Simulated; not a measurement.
# CsCoO₂: spin-wave dispersion

CsCoO₂, cubic, space group Fd3̄m (No. 227), a = 8.460 Å. Magnons computed with LDA with a Hubbard term (U − J = 3.5 eV on Co, a chosen value on which the result depends), from exchange couplings between the atomic moments.

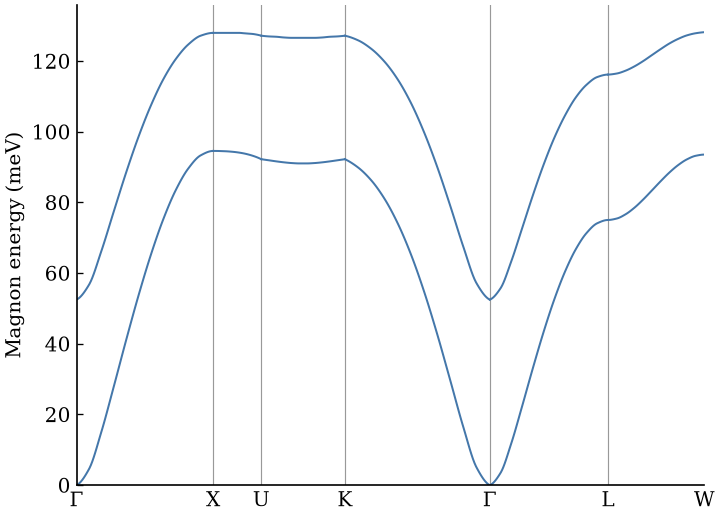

The order computed is ferrimagnetic. Of the magnetic orders that were compared for this material it has the lowest energy; the real crystal may still order differently. Two branches, one for each magnetic atom of the cell, reach up to 128.2 meV, at W. The calculation knows no magnetic anisotropy, which would open a small gap at Γ.

The structure is taken as given: this run doesn't tell whether it is the form that the compound takes at room conditions.

Cost of the run (SCF, exchange couplings and bands, from a saved state, LDA+U, spin-polarised, CsCoO2, 8 atoms, k-mesh 6×6×6, cutoff 420 eV): 8.9 min of wall time on 4 threads of Arm Neoverse V1, shared host. The earlier runs whose files it reads are not counted.
